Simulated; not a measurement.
Single-point calculation, with input and output: C2H3BO

System: C2H3BO.
Method: RHF-CCSD(T), frozen core/def2-TZVPP.

The geometry comes from this level: PBE0-D4/def2-TZVP.

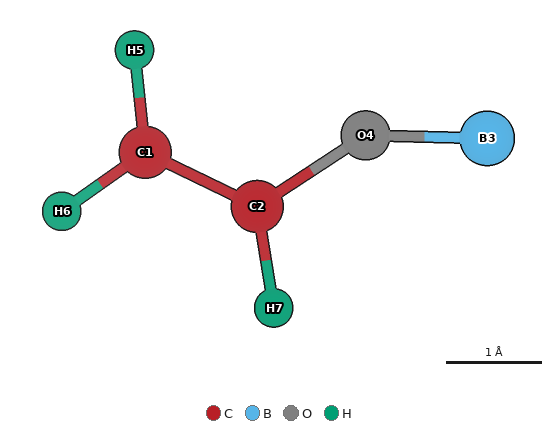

The structure as given in the input (ball-and-stick view, seen on its broad side; atoms are numbered from 1 in the order of the input). Bond lengths as drawn: B–O 1.29 Å, C–C 1.32 Å, C–H 1.08 Å and C–O 1.37 Å.

Input file
```yaml
crystal:
  periodic: [false, false, false]
  atoms:
    - {symbol: C, position_ang: [-0.523228, 0.929719, -0.233188]}
    - {symbol: C, position_ang: [0.278787, 0.010363, 0.263304]}
    - {symbol: B, position_ang: [0.703083, -2.477163, -0.024360]}
    - {symbol: O, position_ang: [0.213037, -1.292501, -0.156810]}
    - {symbol: H, position_ang: [-1.260933, 0.692508, -0.988554]}
    - {symbol: H, position_ang: [-0.444146, 1.947790, 0.121483]}
    - {symbol: H, position_ang: [1.033400, 0.189275, 1.018124]}
basis:
  gaussian: {orbitals: def2-TZVPP}
correlation: {method: ccsd_t}
```

Run on 2 threads of Arm Neoverse V2, 23 GiB of memory available, shared host.

Run as:
```bash
dft run in.yaml --threads 2 --pin off --events-out ev --progress --plain --max-ram 4352MiB
```

Output
```
Functional definition: HF
  name "HF"
  cite "Fock, Z. Phys. 61, 126 (1930) doi:10.1007/BF01340294"
  parent pbe
  exchange = exact_x
  correlation = 0
1018 factors; integrals over basis functions are off by at most 8.1e-4 eV
mean field evaluation 1: about -4814.7297 eV, gradient 3.4e1 eV
mean field evaluation 2: about -4814.7358 eV, gradient 3.4e1 eV
mean field evaluation 4: about -4817.4624 eV, gradient 4.2e0 eV
mean field evaluation 8: about -4817.5198 eV, gradient 1.1e-1 eV
mean field evaluation 16: about -4817.5084 eV, gradient 1.2e0 eV
mean field -4817.51998158 eV, -177.0405938907 hartree, gradient 1.6e-6 eV, S^2 0.000000; 0 other end points of the search recorded, 0 dependent functions left out
4 core orbitals not correlated: weight in the atoms' cores, before any rotation towards them, 1.000 or more for the frozen orbitals, at most 0.000 for the correlated occupied ones
reference -4817.51998158 eV, -177.0405938907 hartree; 10, 10 occupied and 152, 152 virtual orbitals, 1018 factors
second order -16.82115828 eV of doubles, -0.00000000 eV of singles
cycle   1  -17.01699443 eV  change   -2.0e-1 eV  update   1.0e-1
cycle   2  -17.51676786 eV  change   -5.0e-1 eV  update   3.7e-2
cycle   3  -17.65746066 eV  change   -1.4e-1 eV  update   2.0e-2
cycle   4  -17.64086291 eV  change    1.7e-2 eV  update   4.7e-3
cycle   5  -17.64106830 eV  change   -2.1e-4 eV  update   1.7e-3
cycle   6  -17.64153533 eV  change   -4.7e-4 eV  update   5.0e-4
cycle   7  -17.64123559 eV  change    3.0e-4 eV  update   2.1e-4
cycle   8  -17.64123395 eV  change    1.6e-6 eV  update   8.8e-5
cycle   9  -17.64127827 eV  change   -4.4e-5 eV  update   3.2e-5
cycle  10  -17.64126397 eV  change    1.4e-5 eV  update   1.1e-5
```

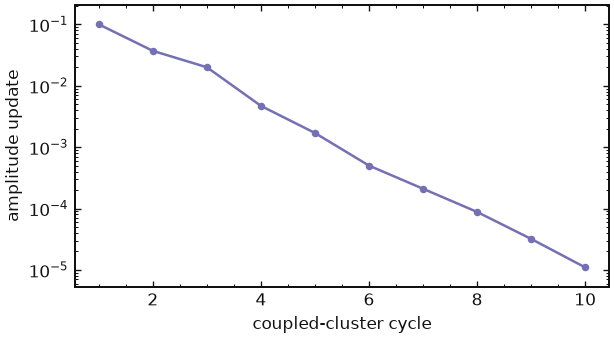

Convergence of the coupled-cluster equations: amplitude update against the coupled-cluster cycle. The residual falls at every step.

```
perturbative correction -0.77985300 eV, -0.0286590692 hartree
Total energy: -4835.94109855 eV, -177.7175574530 hartree
```

Summary

```tsv
quantity	value
outcome	converged
total energy	−4835.9411 eV
mean-field energy	−4817.5200 eV
CCSD correlation	−17.6413 eV
(T) correction	−0.7799 eV
T1 diagnostic	0.015
SCF solution under orbital rotations	stable
wall time	21 s (CPU time 41 s)
peak memory	1.4 GiB
```
